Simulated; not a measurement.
## Ga2O3 (R-3c): the host for defect calculations

Before any defect goes in: Ga2O3 (R-3c) at rest, and how it screens a charge.

Method: plane-wave PAW DFT, PBEsol; relaxation of the host's cell and atoms, in the first sound run; inputs show where later runs differ.

## Step 1: Starting point

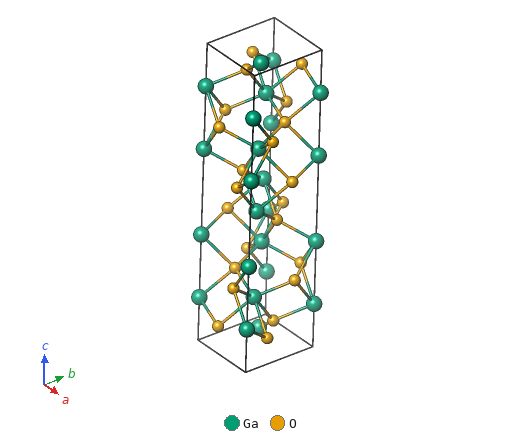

The starting structure, seen slightly off an axis (gallium teal, oxygen orange). This picture shows the conventional cell, with its axes. Some periodic images of atoms are drawn too.

## Step 2: Host cell relaxation

Cell and atoms are relaxed together, until forces and stress fall under their thresholds.

File cell/input.yaml:

```yaml
crystal:
  lattice:
    - [2.4986992, 1.4426247, 4.4835498]
    - [-2.4986992, 1.4426247, 4.4835498]
    - [0.0, -2.8852493, 4.4835498]
  atoms:
    - { symbol: Ga, position: [0.85558558, 0.85558558, 0.85558558] }
    - { symbol: Ga, position: [0.64441442, 0.64441442, 0.64441442] }
    - { symbol: Ga, position: [0.14441442, 0.14441442, 0.14441442] }
    - { symbol: Ga, position: [0.35558558, 0.35558558, 0.35558558] }
    - { symbol: O, position: [0.75, 0.44683282, 0.05316718] }
    - { symbol: O, position: [0.44683282, 0.05316718, 0.75] }
    - { symbol: O, position: [0.05316718, 0.75, 0.44683282] }
    - { symbol: O, position: [0.25, 0.55316718, 0.94683282] }
    - { symbol: O, position: [0.94683282, 0.25, 0.55316718] }
    - { symbol: O, position: [0.55316718, 0.94683282, 0.25] }
basis:
  ecutwfc: 420
  xc_grid: 2
hamiltonian:
  xc: pbesol
kpoints:
  mp_grid: { grid: [7, 7, 7] }
scf:
  occupations: { method: fixed }
  max_iter: 100
relax:
  f_tol: 0.005
  max_steps: 60
  cell: {}
output:
  forces: true
  stress: true
checkpoint:
  write: "../cell.run"
  compress: false
  write_wavefunctions: false
  write_every: 100000
```

Run with:

```sh
dft run input.yaml --threads 8 --pin off --max-ram 22609MiB --backend cpu --events-out ev --progress --plain --runs-dir out
```

Numbers of over 12 decimals in the logs are rounded to 6 here.

What it wrote:

```text
[... repeated set-up lines and file paths are left out, and long positions are rounded to six places ...]
Engine: dft, aarch64-unknown-linux-gnu
Pseudopotentials: kind: paw
Pseudopotential: Ga, paw, valence charge 13, recommended cutoff 420 eV (normal), Ga.paw
Pseudopotential: O, paw, valence charge 6, recommended cutoff 420 eV (normal), O.paw
Functional definition: PBEsol
  exchange = pbesol_x
  correlation = pbesol_c
Crystal: 10 atoms, lattice volume = 96.971 Å³
Basis set: ecut = 420 eV, 1899 PW (Γ), exchange–correlation on 72×72×72 points (8 copies of the dense FFT grid, shifted against one another)
Bands: 54, of which v1, the nominal top of the filled ones, is band 44 counted from 1 (43 counted from 0)
Symmetry: 12 space group operations
Space group: R-3c (ITA 167), of the structure as read, at distance tolerance 4.6e-5 Å
k-points: 44 of 343
Non-local potential: Ga, projectors of the file, l = 0: 2, l = 1: 2, l = 2: 3, l = 3: 1
Non-local potential: O, projectors of the file, l = 0: 2, l = 1: 2, l = 2: 1
PAW form: soft (Blöchl's): semilocal exchange-correlation on the pseudo side does not see the compensation charge
PAW frozen core: Ga, regenerated for the run's functional, and the local potential with it (the file was generated under x = pbe(κ = 0.804, μ = 0.219515), c = pbe(β = 0.066725))
PAW frozen core: O, regenerated for the run's functional, and the local potential with it (the file was generated under x = pbe(κ = 0.804, μ = 0.219515), c = pbe(β = 0.066725))
PAW one-centre angular grid: Ga, 590 points (default); XC on 64 Gauss nodes
PAW one-centre angular grid: O, 110 points (default); XC on 64 Gauss nodes
Initial density: superposition of atomic densities (neutral atoms: chi_scale 0, normalization atom), corrected by the library's trained network
Initial wavefunctions: pseudopotential atomic-orbital guess
Functional: x = pbesol(κ = 0.804, μ = 0.123457), c = pbesol(β = 0.046)
SCF iter   1: F=—  HF=-18341.820562 eV  |F-HF|=—  |Δ(HF+E_count)|=         —  Δρ=1.73e-2  dr2=2.19e-1  ethr=1.77e-3  ⟨swp⟩=5.0  Hψ=7370  notcnv=0  defer=347
preconditioner: auto → Resta (q_TF=auto, 2.685 Å⁻¹)  ε∞=4.9  [insulator: Δε(μ)=2.582 eV  Ē_g=17.996 eV  n_scr=26 (ndim 8)  ℏωp=35.4 eV  f_vac=0.015  ε∞_Penn≈4.9]
SCF iter   2: F=—  HF=-18341.755775 eV  |F-HF|=—  |Δ(HF+E_count)|=   6.48e-2  Δρ=2.30e-3  dr2=2.70e-3  ethr=2.49e-4  ⟨swp⟩=2.0  Hψ=3423  notcnv=0  defer=351
SCF iter   3: F=—  HF=-18341.755727 eV  |F-HF|=—  |Δ(HF+E_count)|=   4.84e-5  Δρ=1.15e-3  dr2=6.95e-4  ethr=3.07e-6  ⟨swp⟩=2.0  Hψ=3803  notcnv=0  defer=264
automatic band count: iteration 3 solves 52 bands in place of 54: the levels show a gap, and the empty bands left out lie too high to hold charge; the band table lists the bands solved (type scf.n_extra_bands for more)
SCF iter   4: F=—  HF=-18341.755856 eV  |F-HF|=—  |Δ(HF+E_count)|=   1.29e-4  Δρ=4.53e-4  dr2=1.21e-4  ethr=7.90e-7  ⟨swp⟩=2.5  Hψ=3857  notcnv=0  defer=198
SCF iter   5: F=—  HF=-18341.755806 eV  |F-HF|=—  |Δ(HF+E_count)|=   4.98e-5  Δρ=9.49e-5  dr2=8.11e-6  ethr=1.37e-7  ⟨swp⟩=2.6  Hψ=4207  notcnv=0  defer=111
SCF iter   6: F=—  HF=-18341.755820 eV  |F-HF|=—  |Δ(HF+E_count)|=   1.38e-5  Δρ=1.98e-5  dr2=2.52e-7  ethr=9.21e-9  ⟨swp⟩=2.0  Hψ=4117  notcnv=0  defer=107
SCF iter   7: F=-18341.755820 eV  HF=-18341.755820 eV  |F-HF|=9.23e-9  |Δ(HF+E_count)|=   3.17e-8  Δρ=3.56e-6  dr2=1.20e-8  ethr=1.14e-10  ⟨swp⟩=4.0  Hψ=8148  notcnv=0
SCF 1 converged in 7 iterations: F = -18341.755820 eV  dr2 = 1.20e-8
  greatest PAW one-centre occupation: 0.998 electrons in one spin orbital (limit 2), on the Ga atom at site 3 (counted from 0), in its partial waves of l = 2
relax step   1: F+E_penalty+E_count = -18341.75581981 eV  Δ(F+E_penalty+E_count) = +0.000e0 eV  max|allowed force component| = 2.845e-2 eV/Å  Δτ_max = 0.0000 Å  P = +0.245 GPa  Ω = 96.971 Å³  (7 SCF iters, dr2 threshold 1.00e-7 eV, accepted)
[... the SCF cycles and remarks between the steps are left out from here to the last step ...]
relax step   2: F+E_penalty+E_count = -18341.75579502 eV  Δ(F+E_penalty+E_count) = +2.479e-5 eV  max|allowed force component| = 6.902e-3 eV/Å  Δτ_max = 0.0015 Å  P = +0.121 GPa  Ω = 97.019 Å³  energy of the carried Pulay correction = -2.716e-4 eV  (4 SCF iters, dr2 threshold 2.18e-7 eV, accepted)
relax step   3: F+E_penalty+E_count = -18341.75554061 eV  Δ(F+E_penalty+E_count) = +2.544e-4 eV  max|allowed force component| = 1.896e-3 eV/Å  Δτ_max = 0.0003 Å  P = -0.005 GPa  Ω = 97.069 Å³  energy of the carried Pulay correction = -5.561e-4 eV  (4 SCF iters, dr2 threshold 5.62e-8 eV, accepted)
Initial wavefunctions: pseudopotential atomic-orbital guess (no wavefunctions were taken with the density)
iter 1 solved again at ethr=1.52e-8 eV; its pass at ethr=3.10e-3 eV (dr2=1.34e-5 eV) is discarded
SCF iter   1: F=—  HF=-18341.755922 eV  |F-HF|=—  |Δ(HF+E_count)|=         —  Δρ=1.94e-4  dr2=7.82e-7  ethr=1.52e-8  ⟨swp⟩=4.0  Hψ=14053  notcnv=0  defer=352
SCF iter   2: F=—  HF=-18341.756025 eV  |F-HF|=—  |Δ(HF+E_count)|=   1.03e-4  Δρ=9.83e-5  dr2=2.04e-7  ethr=8.89e-10  ⟨swp⟩=1.4  Hψ=2208  notcnv=0  defer=284
SCF iter   3: F=—  HF=-18341.756058 eV  |F-HF|=—  |Δ(HF+E_count)|=   3.28e-5  Δρ=3.84e-6  dr2=7.63e-9  ethr=2.32e-10  ⟨swp⟩=2.0  Hψ=2646  notcnv=0  defer=284
SCF iter   4: F=—  HF=-18341.756058 eV  |F-HF|=—  |Δ(HF+E_count)|=   6.34e-9  Δρ=6.75e-7  dr2=2.20e-10  ethr=8.67e-12  ⟨swp⟩=2.0  Hψ=3983  notcnv=0  defer=284
SCF iter   5: F=-18341.756058 eV  HF=-18341.756058 eV  |F-HF|=0.00e0  |Δ(HF+E_count)|=  3.89e-10  Δρ=2.38e-7  dr2=5.28e-11  ethr=1.00e-12  ⟨swp⟩=4.0  Hψ=8324  notcnv=0
SCF 4 converged in 5 iterations: F = -18341.756058 eV  dr2 = 5.28e-11
relax step   4: F+E_penalty+E_count = -18341.75605767 eV  Δ(F+E_penalty+E_count) = -5.171e-4 eV  max|allowed force component| = 1.970e-3 eV/Å  Δτ_max = 0.0000 Å  P = +0.005 GPa  Ω = 97.069 Å³  stress off target by 1.82e-2 GPa  SCF on the basis re-selected at this cell (its energy is not comparable with the rows above)  (5 SCF iters)
basis re-selected at this cell: Δ(F+E_penalty+E_count) = -5.171e-4 eV, ΔP = +0.010 GPa vs the last step (what re-selecting the basis moved, of the pressure what is left beyond the Pulay correction that the steps carried, after the strain that the cell walked [...]
SCF converged after 5 iterations
Free energy (F): -18341.756058 eV
Harris-Foulkes:  -18341.756058 eV  (|F-HF|=0.00e0)
Internal energy: -18341.756058 eV  (E = F + TS)
E sigma→0 (E₀):  -18341.756058 eV
Fermi energy:    8.987843 eV
--- Per-component energies (eV) ---
  E_band       = -5.537938
  E_kinetic    = 1518.891379
  E_local      = -8529.363389  (includes V_loc(G=0)·N_el)
  E_nonlocal   = 2029.022780
  E_hartree    = 3846.180878
  E_xc         = -705.554919
  E_vxc        = -788.043215  (∫ρ·V_xc dr)
  E_paw        = -8753.097280  (= ΣΔE_a)
  E_vpaw       = -1928.422342  (= ΣTr[D̂ρ^β])
  E_aug_tail   = 0.014500  (compensation charges beyond the density's cutoff)
  E_ewald      = -7751.513646
  E_core_change = 3.663639  (= ΣΔE_core)
  E_smearing   = -0.000000  (= −TS)
  E_closure    = -0.000000  (closes the sum)
  Σ components = -18341.756058   (vs F -18341.756058, Δ=0.00e0)
--- Forces (eV/Å), atoms counted from 1 ---
  atom   1  Ga    -0.00000000    -0.00000000    -0.00146861
  atom   2  Ga    -0.00000000     0.00000000     0.00146861
  atom   3  Ga     0.00000000     0.00000000     0.00146861
  atom   4  Ga     0.00000000    -0.00000000    -0.00146861
  atom   5  O     -0.00098520     0.00170641    -0.00000000
  atom   6  O      0.00197039    -0.00000000    -0.00000000
  atom   7  O     -0.00098520    -0.00170641     0.00000000
  atom   8  O      0.00098520    -0.00170641     0.00000000
  atom   9  O      0.00098520     0.00170641    -0.00000000
  atom  10  O     -0.00197039     0.00000000     0.00000000
  max |Σ_I F_I| component: 1.52e-17 eV/Å
--- Stress (GPa, compression-positive) ---
       -0.001676      -0.000000      -0.000000
       -0.000000      -0.001676       0.000000
       -0.000000       0.000000       0.018240
  P = ⅓ Tr σ = 0.0050 GPa (0.050 kbar)
--- Relaxed structure (3 steps of the walk, 3 accepted, 1 SCFs on fresh bases) ---
  F+E_penalty+E_count = -18341.75605767 eV   max|allowed force component| = 1.970e-3 eV/Å   (the final SCF, on the basis selected at the relaxed cell)
  cell:  # Å, volume = 97.0693 Å³
    - [2.500247, 1.443518, 4.482551]
    - [-2.500247, 1.443518, 4.482551]
    - [0, -2.887036, 4.482551]
  atoms:
    - { symbol: Ga, position: [0.855713, 0.855713, 0.855713] }
    - { symbol: Ga, position: [0.644287, 0.644287, 0.644287] }
    - { symbol: Ga, position: [0.144287, 0.144287, 0.144287] }
    - { symbol: Ga, position: [0.355713, 0.355713, 0.355713] }
    - { symbol: O, position: [0.750000, 0.447197, 0.052803] }
    - { symbol: O, position: [0.447197, 0.052803, 0.750000] }
    - { symbol: O, position: [0.052803, 0.750000, 0.447197] }
    - { symbol: O, position: [0.250000, 0.552803, 0.947197] }
    - { symbol: O, position: [0.947197, 0.250000, 0.552803] }
    - { symbol: O, position: [0.552803, 0.947197, 0.250000] }
```

It took 8.4 s on 8 threads of Arm Neoverse V2, shared host; peak memory 0.65 GiB.

Little changed from the start: no atom moved by 0.005 Å and no cell edge by 0.1 %.

Numbers from this step:

| Item | Value |
| --- | --- |
| pressure | 0.004962 GPa |

## Step 3: Dielectric tensors of the host

The response to a uniform electric field gives the electronic dielectric tensor.

This step: plane-wave PAW DFPT, PBEsol; dielectric tensors, Born charges and zone-centre modes of the host.

File eps/input.yaml:

```yaml
crystal:
  lattice:
    - [2.5002469528, 1.4435182679, 4.4825511933]
    - [-2.5002469528, 1.4435182679, 4.4825511933]
    - [0.0, -2.8870364858, 4.4825512094]
  atoms:
    - { symbol: Ga, position: [0.8557128565, 0.8557128565, 0.8557128565] }
    - { symbol: Ga, position: [0.6442871435, 0.6442871435, 0.6442871435] }
    - { symbol: Ga, position: [0.1442871435, 0.1442871435, 0.1442871435] }
    - { symbol: Ga, position: [0.3557128565, 0.3557128565, 0.3557128565] }
    - { symbol: O, position: [0.75, 0.4471966175, 0.0528033825] }
    - { symbol: O, position: [0.4471966175, 0.0528033825, 0.75] }
    - { symbol: O, position: [0.0528033825, 0.75, 0.4471966175] }
    - { symbol: O, position: [0.25, 0.5528033825, 0.9471966175] }
    - { symbol: O, position: [0.9471966175, 0.25, 0.5528033825] }
    - { symbol: O, position: [0.5528033825, 0.9471966175, 0.25] }
basis:
  ecutwfc: 420
hamiltonian:
  xc: pbesol
kpoints:
  mp_grid: { grid: [6, 6, 6] }
scf:
  occupations: { method: fixed }
  max_iter: 100
phonons:
  method: dfpt
  dielectric: true
  rigid_motions: translations
```

What it wrote:

```text
[...]
Crystal: 10 atoms, lattice volume = 97.069 Å³
Basis set: ecut = 420 eV, 1899 PW (Γ), exchange–correlation on 72×72×72 points (8 copies of the dense FFT grid, shifted against one another)
Bands: 54, of which v1, the nominal top of the filled ones, is band 44 counted from 1 (43 counted from 0)
Symmetry: 12 space group operations
k-points: 112 of 216 (irreducible under 1 space group operation, time reversal used)
[...]
SCF iter   1: F=—  HF=-18341.820877 eV  |F-HF|=—  |Δ(HF+E_count)|=         —  Δρ=1.73e-2  dr2=2.19e-1  ethr=1.77e-3  ⟨swp⟩=5.0  Hψ=19063  notcnv=0  defer=884
[...]
SCF iter   9: F=-18341.756073 eV  HF=-18341.756073 eV  |F-HF|=1.09e-11  |Δ(HF+E_count)|=  4.44e-10  Δρ=2.14e-7  dr2=4.05e-11  ethr=1.00e-12  ⟨swp⟩=12.9  Hψ=38384  notcnv=0
SCF 1 converged in 9 iterations: F = -18341.756073 eV  dr2 = 4.05e-11
[...]
NSCF: frozen V_eff on 6 k-points
DFPT response loops at Γ: preconditioner auto → Resta (q_TF=auto, 2.684 Å⁻¹)  ε∞=4.7 (no band partly filled); β = 1.00, the filter's whole step (`scf.mixing.beta` (0.50) is not read by the response loops at its default; [...]
── the response to a field inside a basis, on 6×6×6 k-points: an SCF that follows is theirs, and a resumed run solves both again ──
Bands: 45, of which v1, the nominal top of the filled ones, is band 44 counted from 1 (43 counted from 0)
k-points: 28 of 216
[...]
Eigensolver: Dense (28 Hₖ)
SCF iter   1: F=—  HF=-18341.400690 eV  |F-HF|=—  |Δ(HF+E_count)|=         —  Δρ=8.14e-4  dr2=1.72e-4  ethr=1.00e-1
[...]
SCF iter   6: F=-18341.400815 eV  HF=-18341.400815 eV  |F-HF|=2.91e-10  |Δ(HF+E_count)|=   4.42e-9  Δρ=2.82e-6  dr2=1.10e-8  ethr=1.81e-10
SCF 1 converged in 6 iterations: F = -18341.400815 eV  dr2 = 1.10e-8
[...]
SCF converged after 9 iterations
Free energy (F): -18341.756073 eV
[...]
Internal energy: -18341.756073 eV  (E = F + TS)
E sigma→0 (E₀):  -18341.756073 eV
Fermi energy:    8.994560 eV
[...]
--- Band table (eV; the first three rows and the last of 112) ---
[...]
[... further k-points left out ...]
--- Phonons (Γ-DFPT): 4 representative perturbations + reference, on 112 of 216 k-points (Σ response iterations 17) ---
  k mesh reduced under 1 symmetry operation, with k and −k counted as one. Each operation leaves every solved perturbation unchanged. A smaller set is not considered because the run solves the response to a homogeneous field
  ASR residual: 9.479e-5 → 0.000e0 eV/Å²; symmetrization residual: 1.876e-5 eV/Å²
  ASR residual per site (eV/Å²): 9.48e-5 9.48e-5 9.48e-5 9.48e-5 8.70e-5 8.83e-5 8.70e-5 8.70e-5 8.70e-5 8.83e-5
  Γ frequencies (cm⁻¹): 0.00 0.00 0.00 152.18 208.00 216.43 216.43 228.90 228.90 265.41 279.58 279.58 314.38 314.38 323.51 323.51 327.82 416.30 416.30 453.89 453.89 456.00 519.96 543.61 543.61 546.36 597.52 658.31 658.31 671.53
  ε∞ (high-frequency dielectric tensor):
        4.483052    -0.000000    -0.000000
       -0.000000     4.483052    -0.000000
       -0.000000    -0.000000     4.351132
  ε⁰ (static dielectric tensor: ions relaxed, cell fixed):
       13.062499     0.000000    -0.000000
        0.000000    13.062499     0.000000
       -0.000000     0.000000    18.864252
  ε⁰ − ε∞ (ionic part):
        8.579447     0.000000    -0.000000
        0.000000     8.579447     0.000000
       -0.000000     0.000000    14.513120
  softest optical mode at Γ: 152.18 cm⁻¹; the repairs (sum rule, projections) moved no ω² at Γ by more than (3.34 cm⁻¹)²
  Born effective charges Z* (e; rows j = field, columns β = displacement):
    site 0:
         3.31182    0.05086   -0.00000
        -0.05086    3.31182   -0.00000
         0.00000   -0.00000    3.24864
    site 1:
         3.31182   -0.05086    0.00000
         0.05086    3.31182   -0.00000
        -0.00000   -0.00000    3.24864
    site 2:
         3.31182    0.05086   -0.00000
        -0.05086    3.31182   -0.00000
         0.00000   -0.00000    3.24864
    site 3:
         3.31182   -0.05086    0.00000
         0.05086    3.31182   -0.00000
        -0.00000   -0.00000    3.24864
    site 4:
        -2.15252    0.09588   -0.33311
         0.09588   -2.26324   -0.19232
        -0.47357   -0.27341   -2.16576
    site 5:
        -2.31860    0.00000    0.00000
        -0.00000   -2.09717    0.38465
        -0.00000    0.54683   -2.16576
    site 6:
        -2.15252   -0.09588    0.33311
        -0.09588   -2.26324   -0.19232
         0.47357   -0.27341   -2.16576
    site 7:
        -2.15252    0.09588   -0.33311
         0.09588   -2.26324   -0.19232
        -0.47357   -0.27341   -2.16576
    site 8:
        -2.15252   -0.09588    0.33311
        -0.09588   -2.26324   -0.19232
         0.47357   -0.27341   -2.16576
    site 9:
        -2.31860   -0.00000    0.00000
        -0.00000   -2.09717    0.38465
         0.00000    0.54683   -2.16576
  Z* charge neutrality: 1.428e-2 e pre-enforcement
  solved inside a basis spanned on kpoints, on 6×6×6 k-points, its susceptibility summed on 10×10×10: ε∞ is read to err by 2.1e-2, Z* by 2.0e-2 e (field_mesh: kpoints solves on kpoints); Z* is corrected for what the basis lacks
  optical modes at Γ without the LO–TO term, one row a degenerate level:
      ω (cm⁻¹)  modes    IR ((D/Å)²/amu)
        152.18      1             0.0000
[...]
optical modes at Γ + LO–TO along q̂ = [1.0000, 0.0000, 0.0000]:
      ω (cm⁻¹)  modes    IR ((D/Å)²/amu)
[...]
optical modes at Γ + LO–TO along q̂ = [0.0000, 1.0000, 0.0000]:
      ω (cm⁻¹)  modes    IR ((D/Å)²/amu)
[...]
optical modes at Γ + LO–TO along q̂ = [0.0000, 0.0000, 1.0000]:
      ω (cm⁻¹)  modes    IR ((D/Å)²/amu)
[...]
323.51      2            48.1598
        327.82      1             0.0000
        416.30      2             0.0000
        431.75      1             7.5153
        453.89      2            64.5831
        456.00      1             0.0000
        543.61      2             2.1414
        546.36      1             0.0000
        597.52      1             0.0000
        658.31      2             0.0000
        665.53      1            49.6231
        671.53      1             0.0000
```

Wall time 2.5 min (8 threads); peak memory 2.7 GiB.

Electronic dielectric tensor:

```
4.48 0.00 0.00
0.00 4.48 0.00
0.00 0.00 4.35
```

Static dielectric tensor:

```
13.06  0.00  0.00
 0.00 13.06  0.00
 0.00  0.00 18.86
```

The principal values of the electronic dielectric tensor are 4.35, 4.48 and 4.48. The principal values of the static dielectric tensor are 13.06, 13.06 and 18.86.

## Step 4: Primitive cell on a dense mesh

A dense mesh gives the host's converged energy, against which the supercell's sampling is tested.

This step: plane-wave PAW DFT, PBEsol; single point of the host's primitive cell on a dense mesh.

dense/input.yaml, as its differences from eps/input.yaml of step 3:

```diff
@@ -18,2 +18,3 @@
   ecutwfc: 420
+  xc_grid: 2
 hamiltonian:
@@ -21,9 +22,5 @@
 kpoints:
-  mp_grid: { grid: [6, 6, 6] }
+  mp_grid: { grid: [7, 7, 7] }
 scf:
-  occupations: { method: fixed }
-  max_iter: 100
-phonons:
-  method: dfpt
-  dielectric: true
-  rigid_motions: translations
+  occupations: { method: fermi_dirac, width: 0.01 }
+  max_iter: 80
```

What it wrote:

```text
[...]
Crystal: 10 atoms, lattice volume = 97.069 Å³
Basis set: ecut = 420 eV, 1899 PW (Γ), exchange–correlation on 72×72×72 points (8 copies of the dense FFT grid, shifted against one another)
Bands: 54, of which v1, the nominal top of the filled ones, is band 44 counted from 1 (43 counted from 0)
Symmetry: 12 space group operations
[...]
k-points: 44 of 343
[...]
SCF iter   1: F=—  HF=-18341.820812 eV  |F-HF|=—  |Δ(HF+E_count)|=         —  Δρ=1.73e-2  dr2=2.20e-1  ethr=1.77e-3  ⟨swp⟩=6.1  Hψ=8758  notcnv=0  defer=3
[...]
SCF iter   7: F=-18341.756058 eV  HF=-18341.756058 eV  |F-HF|=8.89e-9  |Δ(HF+E_count)|=   3.79e-8  Δρ=3.55e-6  dr2=1.26e-8  ethr=1.14e-10  ⟨swp⟩=3.0  Hψ=5335  notcnv=0
SCF 1 converged in 7 iterations: F = -18341.756058 eV  dr2 = 1.26e-8
[...]
SCF converged after 7 iterations
Free energy (F): -18341.756058 eV
[...]
Internal energy: -18341.756058 eV  (E = F + TS)
E sigma→0 (E₀):  -18341.756058 eV
Fermi energy:    10.348717 eV
[...]
```

Run time: 2 s. Hardware: 8 threads; peak memory 0.62 GiB.

(Part 1 of 3 ends here.)

[Logs are printed without paths, hosts, clocks, repeated set-up lines and the standing remarks that a program may print on its own settings, such as how far it seeks lower states.]

[Hosts, paths, dates, database ids (printed as entryN), source tags and the programs' standing remarks are cut or masked in the printed files.]

[Runs of the host that timed out are not shown.]

[For some hosts the program warned that the k-mesh of the response run may be too coarse for force constants and the static dielectric constant; such warnings are not always shown.]
